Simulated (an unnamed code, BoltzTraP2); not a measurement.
# GaP: band edges, effective masses and transport, part 2 of 3

How do electrons and holes move in GaP? Find the band edges, their curvature and the transport coefficients against doping.

unnamed code; DFT LDA, scalar-relativistic, plane waves, PAW.

So far, gap on the ground-state mesh (eV): step 2 (a first look on a coarse mesh) 1.49; step 3 (relaxing cell and atoms, k-mesh 8×8×8, smearing width 0.02 eV) 1.43. The relaxed cell has a = 5.391 Å (conventional setting).

**5. Bands over the whole zone**

A mesh of 22×22×22 points at fixed density shows where the extrema lie and feeds the interpolation.

input.yaml

```yaml
crystal:
  lattice:
    - [0.0, 2.6956501222, 2.6956501222]
    - [2.6956501222, 0.0, 2.6956501222]
    - [2.6956501222, 2.6956501222, 0.0]
  atoms:
    - { symbol: Ga, position: [0.0, 0.0, 0.0] }
    - { symbol: P, position: [0.75, 0.75, 0.75] }
kpoints:
  mp_grid: { grid: [8, 8, 8] }
  band_path:
    path:
      - [[0.0, 0.0, 0.0], [-0.5, -0.5, 0.0], [-0.375, -0.375, 0.25]]
      - [[-0.375, 0.0, 0.375], [0.0, 0.0, 0.0], [0.0, 0.0, 0.5], [-0.5, -0.25, 0.25], [-0.5, -0.5, 0.0]]
    npoints: 8
hamiltonian:
  xc: lda
scf:
  occupations: { method: gaussian, width: 0.01 }
  n_extra_bands: 8
output:
  eigenvalues: true
  boltztrap: { nscf_kmesh: [22, 22, 22] }
checkpoint:
  read: start.run
  write: ck
  compress: false
  write_wavefunctions: false
  write_every: 100000
```

On the command line:

```sh
$ dft run input.yaml --threads 2 --pin off --max-ram 5120MiB --backend cpu --events-out ev --progress --plain --runs-dir out
```

Numbers of over 12 decimals in the logs are rounded to 6 here.

The log of the run:

```text
[...]
Crystal: 2 atoms, lattice volume = 39.176 Å³
Basis set: ecut = 420 eV, 749 PW (Γ)
Bands: 17, of which v1, the nominal top of the filled ones, is band 9 counted from 1 (8 counted from 0)
Symmetry: 24 space group operations
[...]
k-points: 29 of 512 (time reversal used)
[...]
SCF iter   3: F=-4433.765545 eV  HF=-4433.765545 eV  |F-HF|=1.82e-12  |Δ(HF+E_count)|=  5.46e-12  Δρ=2.14e-7  dr2=6.77e-12  ethr=1.00e-12  ⟨swp⟩=1.0  Hψ=1102  notcnv=0
SCF 1 converged in 3 iterations: F = -4433.765545 eV  dr2 = 6.77e-12
[...]
NSCF: frozen V_eff on 50 k-points
[...]
SCF converged after 3 iterations
Free energy (F): -4433.765545 eV
[...]
Internal energy: -4433.765545 eV  (E = F + TS)
E sigma→0 (E₀):  -4433.765545 eV
Fermi energy:    7.976979 eV
[...]
--- Band table (eV; the first three rows and the last of 29) ---
  k-point 0: bands = [... 5 lower, -5.5087, 7.2617, 7.2617, 7.2617, 9.1426, 11.0386, 11.0386, 11.0386, ... 4 higher]
  k-point 1: bands = [... 5 lower, -5.2976, 5.5793, 7.0151, 7.0151, 9.7185, 11.4059, 11.4059, 11.6762, ... 4 higher]
  k-point 2: bands = [... 5 lower, -4.6974, 3.2512, 6.5579, 6.5579, 9.3632, 11.9249, 11.9249, 13.6086, ... 4 higher]
  k-point 28: bands = [... 5 lower, -2.2470, 0.4738, 3.4835, 3.6265, 11.8601, 12.1655, 13.2567, 13.3183, ... 4 higher]
```

Wall time 15 s (2 threads of Arm Neoverse N1, shared host); peak memory 0.34 GiB.

The electronic bands at the labelled points (eV, zero at the Fermi level of the run; v1 is the highest filled band, c1 the lowest empty one):

```
    point     v3     v2     v1    c1    c2    c3    c4
        Γ  -0.71  -0.71  -0.71  1.17  3.06  3.06  3.06
        X  -7.72  -3.54  -3.54  0.71  0.93  9.96  9.96
        U  -7.50  -4.88  -3.09  1.29  4.02  7.53  7.54
jump to K  -7.50  -4.88  -3.09  1.29  4.02  7.53  7.54
        Γ  -0.71  -0.71  -0.71  1.17  3.06  3.06  3.06
        L  -7.62  -1.89  -1.89  0.89  3.90  3.90  7.39
        W  -7.50  -4.49  -4.35  3.88  4.19  5.28  5.34
        X  -7.72  -3.54  -3.54  0.71  0.93  9.96  9.96
```

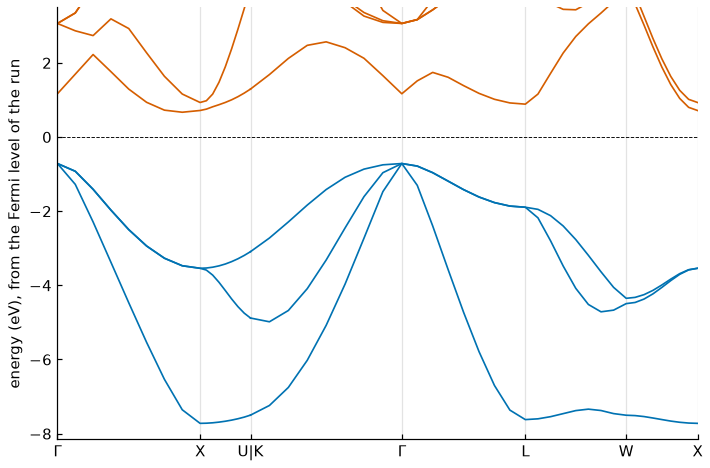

Electronic bands along the path; lines of filled and empty bands in two colours.

The path shows an indirect gap of 1.38 eV (valence top at Γ, conduction bottom between Γ and X). The least direct gap is 1.88 eV.

**6. Search between mesh points**

An extremum need not lie on a mesh point. Small steps around each candidate give slope and curvature, and a Newton step moves towards the true extremum.

input.yaml, the sections that differ from step 5:

```yaml
kpoints:
  mp_grid: { grid: [8, 8, 8] }
output:
  eigenvalues: true
  eigenstates:
    kpoints:
      - [0.0, 0.409090909, 0.409090909]
      - [0.0, 0.428773305, 0.428773305]
      - [0.019682396, 0.409090909, 0.428773305]
      - [0.019682396, 0.428773305, 0.409090909]
      - [0.013917555, 0.423008464, 0.43692602]
      - [-0.013917555, 0.423008464, 0.409090909]
      - [0.013917555, 0.43692602, 0.423008464]
      - [-0.013917555, 0.409090909, 0.423008464]
      - [0.027835111, 0.423008464, 0.423008464]
      - [0.0, 0.395173354, 0.423008464]
      - [0.0, 0.389408514, 0.389408514]
      - [-0.019682396, 0.409090909, 0.389408514]
      - [-0.019682396, 0.389408514, 0.409090909]
      - [-0.013917555, 0.395173354, 0.381255798]
      - [0.013917555, 0.395173354, 0.409090909]
      - [-0.013917555, 0.381255798, 0.395173354]
      - [0.013917555, 0.409090909, 0.395173354]
      - [-0.027835111, 0.395173354, 0.395173354]
      - [0.0, 0.423008464, 0.395173354]
# crystal, hamiltonian, scf, checkpoint: as in step 5
```

The log of the run:

```text
[...]
Crystal: 2 atoms, lattice volume = 39.176 Å³
Basis set: ecut = 420 eV, 749 PW (Γ)
Bands: 17, of which v1, the nominal top of the filled ones, is band 9 counted from 1 (8 counted from 0)
Symmetry: 24 space group operations
[...]
k-points: 29 of 512 (time reversal used)
[...]
SCF iter   3: F=-4433.765545 eV  HF=-4433.765545 eV  |F-HF|=1.82e-12  |Δ(HF+E_count)|=  5.46e-12  Δρ=2.14e-7  dr2=6.77e-12  ethr=1.00e-12  ⟨swp⟩=1.0  Hψ=1102  notcnv=0
SCF 1 converged in 3 iterations: F = -4433.765545 eV  dr2 = 6.77e-12
[...]
SCF converged after 3 iterations
Free energy (F): -4433.765545 eV
[...]
Internal energy: -4433.765545 eV  (E = F + TS)
E sigma→0 (E₀):  -4433.765545 eV
Fermi energy:    7.976979 eV
[...]
--- Band table (eV; the first three rows and the last of 29) ---
  k-point 0: bands = [... 5 lower, -5.5087, 7.2617, 7.2617, 7.2617, 9.1426, 11.0386, 11.0386, 11.0386, ... 4 higher]
  k-point 1: bands = [... 5 lower, -5.2976, 5.5793, 7.0151, 7.0151, 9.7185, 11.4059, 11.4059, 11.6762, ... 4 higher]
  k-point 2: bands = [... 5 lower, -4.6974, 3.2512, 6.5579, 6.5579, 9.3632, 11.9249, 11.9249, 13.6086, ... 4 higher]
  k-point 28: bands = [... 5 lower, -2.2470, 0.4738, 3.4835, 3.6265, 11.8601, 12.1655, 13.2567, 13.3183, ... 4 higher]
```

It took 2.9 s on 2 threads; peak memory 0.28 GiB.

**7. Search between mesh points**

input.yaml, the sections that differ from step 6:

```yaml
output:
  eigenvalues: true
  eigenstates:
    kpoints:
      - [0.0, 0.428160164, 0.428160164]
      - [0.0, 0.434720963, 0.434720963]
      - [0.006560799, 0.428160164, 0.434720963]
      - [0.006560799, 0.434720963, 0.428160164]
      - [0.004639185, 0.43279935, 0.437438535]
      - [-0.004639185, 0.43279935, 0.428160164]
      - [0.004639185, 0.437438535, 0.43279935]
      - [-0.004639185, 0.428160164, 0.43279935]
      - [0.00927837, 0.43279935, 0.43279935]
      - [0.0, 0.423520979, 0.43279935]
      - [0.0, 0.421599366, 0.421599366]
      - [-0.006560799, 0.428160164, 0.421599366]
      - [-0.006560799, 0.421599366, 0.428160164]
      - [-0.004639185, 0.423520979, 0.418881794]
      - [0.004639185, 0.423520979, 0.428160164]
      - [-0.004639185, 0.418881794, 0.423520979]
      - [0.004639185, 0.428160164, 0.423520979]
      - [-0.00927837, 0.423520979, 0.423520979]
      - [0.0, 0.43279935, 0.423520979]
# crystal, kpoints, hamiltonian, scf, checkpoint: as in step 6
```

The log of the run:

```text
[...]
Crystal: 2 atoms, lattice volume = 39.176 Å³
Basis set: ecut = 420 eV, 749 PW (Γ)
Bands: 17, of which v1, the nominal top of the filled ones, is band 9 counted from 1 (8 counted from 0)
Symmetry: 24 space group operations
[...]
k-points: 29 of 512 (time reversal used)
[...]
--- Band table (eV; the first three rows and the last of 29) ---
  k-point 0: bands = [... 5 lower, -5.5087, 7.2617, 7.2617, 7.2617, 9.1426, 11.0386, 11.0386, 11.0386, ... 4 higher]
  k-point 1: bands = [... 5 lower, -5.2976, 5.5793, 7.0151, 7.0151, 9.7185, 11.4059, 11.4059, 11.6762, ... 4 higher]
  k-point 2: bands = [... 5 lower, -4.6974, 3.2512, 6.5579, 6.5579, 9.3632, 11.9249, 11.9249, 13.6086, ... 4 higher]
  k-point 28: bands = [... 5 lower, -2.2470, 0.4738, 3.4835, 3.6265, 11.8601, 12.1655, 13.2567, 13.3183, ... 4 higher]
[key lines of the parts left out:]
SCF converged after 3 iterations
Free energy (F): -4433.765545 eV
Fermi energy:    7.976979 eV
```

It took 2.8 s on 2 threads; peak memory 0.28 GiB; 5.1 s of CPU time.

**8. Effective masses**

Central differences along 13 directions give the curvature at each extremum. Two step lengths are used, which the caption names.

input.yaml, the sections that differ from step 7:

```yaml
output:
  eigenvalues: true
  eigenstates:
    kpoints:
      - [0.0, 0.429117102, 0.429117102]
      - [0.0, 0.432549311, 0.432549311]
      - [0.003432208, 0.429117102, 0.432549311]
      - [0.003432208, 0.432549311, 0.429117102]
      - [0.002426938, 0.43154404, 0.433970978]
      - [-0.002426938, 0.43154404, 0.429117102]
      - [0.002426938, 0.433970978, 0.43154404]
      - [-0.002426938, 0.429117102, 0.43154404]
      [... 204 more points cut here ...]
# crystal, kpoints, hamiltonian, scf, checkpoint: as in step 7
```

The log of the run:

```text
[...]
Crystal: 2 atoms, lattice volume = 39.176 Å³
Basis set: ecut = 420 eV, 749 PW (Γ)
Bands: 17, of which v1, the nominal top of the filled ones, is band 9 counted from 1 (8 counted from 0)
Symmetry: 24 space group operations
[...]
k-points: 29 of 512 (time reversal used)
[...]
SCF iter   3: F=-4433.765545 eV  HF=-4433.765545 eV  |F-HF|=1.82e-12  |Δ(HF+E_count)|=  5.46e-12  Δρ=2.14e-7  dr2=6.77e-12  ethr=1.00e-12  ⟨swp⟩=1.0  Hψ=1102  notcnv=0
SCF 1 converged in 3 iterations: F = -4433.765545 eV  dr2 = 6.77e-12
[...]
SCF converged after 3 iterations
Free energy (F): -4433.765545 eV
[...]
Internal energy: -4433.765545 eV  (E = F + TS)
E sigma→0 (E₀):  -4433.765545 eV
Fermi energy:    7.976979 eV
[...]
--- Band table (eV; the first three rows and the last of 29) ---
  k-point 0: bands = [... 5 lower, -5.5087, 7.2617, 7.2617, 7.2617, 9.1426, 11.0386, 11.0386, 11.0386, ... 4 higher]
  k-point 1: bands = [... 5 lower, -5.2976, 5.5793, 7.0151, 7.0151, 9.7185, 11.4059, 11.4059, 11.6762, ... 4 higher]
  k-point 2: bands = [... 5 lower, -4.6974, 3.2512, 6.5579, 6.5579, 9.3632, 11.9249, 11.9249, 13.6086, ... 4 higher]
  k-point 28: bands = [... 5 lower, -2.2470, 0.4738, 3.4835, 3.6265, 11.8601, 12.1655, 13.2567, 13.3183, ... 4 higher]
```

Elapsed: 9.9 s, on 2 threads; peak memory 0.31 GiB.

Numbers from this step:

- gap: 1.382 eV
- least direct gap at the extrema: 1.881 eV

Principal masses from central differences at 0.008 and 0.03 1/Å; none where several bands meet, where no mass tensor could be fitted or where the gap at the point is too small for a parabola. Band extrema:

```csv
band,point,k1,k2,k3,valleys in the zone,degeneracy,E - E_VBM (eV),direct gap there (eV),m1 (m_e),m2 (m_e),m3 (m_e),DOS mass of one valley (m_e),conductivity mass (m_e),non-parabolicity (1/eV)
conduction,Γ-X 0.86,0,0.4291,0.4291,6,1,1.382,4.119,0.221,0.221,1.11,0.379,0.302,-
conduction,L,0,0,-0.5,4,1,1.601,2.78,0.131,0.131,1.81,0.315,0.19,-
conduction,Γ,0,0,0,1,1,1.881,1.881,0.114,0.114,0.114,0.114,0.114,0.81
valence,Γ,0,0,0,1,3,0,1.881,-,-,-,-,-,-
```

Cartesian directions of the cell. Directional masses, by row:

| band | point | branch from the edge | offset from the edge (eV) | m along 100 (m_e) | m along 010 (m_e) | m along 001 (m_e) | m along 110 (m_e) | m along 101 (m_e) | m along 011 (m_e) | m along 111 (m_e) |
| --- | --- | --- | --- | --- | --- | --- | --- | --- | --- | --- |
| conduction | Γ-X 0.86 | 1 | 0 | 1.12 | 0.221 | 0.221 | 0.369 | 0.369 | 0.222 | 0.302 |
| conduction | L | 1 | 0 | 0.19 | 0.19 | 0.19 | 0.344 | 0.131 | 0.131 | 0.146 |
| conduction | Γ | 1 | 0 | 0.114 | 0.114 | 0.114 | 0.114 | 0.114 | 0.114 | 0.114 |
| valence | Γ | 1 | 0 | 0.357 | 0.357 | 0.357 | 2.67 | 2.67 | 2.67 | 0.847 |
| valence | Γ | 2 | 0 | 0.357 | 0.357 | 0.357 | 0.357 | 0.357 | 0.357 | 0.847 |
| valence | Γ | 3 | 0 | 0.111 | 0.111 | 0.111 | 0.0873 | 0.0873 | 0.0873 | 0.0815 |

Band alignment, in eV, zero at the valence-band maximum:

```csv
,energy (eV)
conduction Γ-X 0.86,1.38
conduction L,1.60
conduction Γ,1.88
valence Γ,0.00
valence Γ,0.00
valence Γ,0.00
```

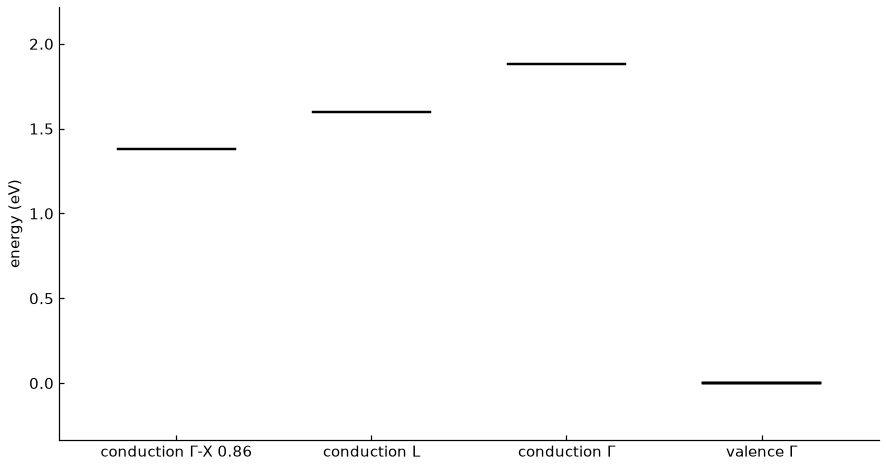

Band alignment.

The refined gap is 1.382 eV, 49 meV under the value on the ground-state mesh, which misses an extremum. The valence top is threefold here, which spin–orbit coupling would split.

[end of part 2 of 3]

[Launcher and loader lines and one remark on files are left out of these logs.]

[Logs are printed without paths, hosts, clocks, repeated set-up lines and the standing remarks that a program may print on its own settings, such as how far it seeks lower states.]

[Hosts, paths, dates, database ids (printed as entryN), source tags and the programs' standing remarks are cut or masked in the printed files.]
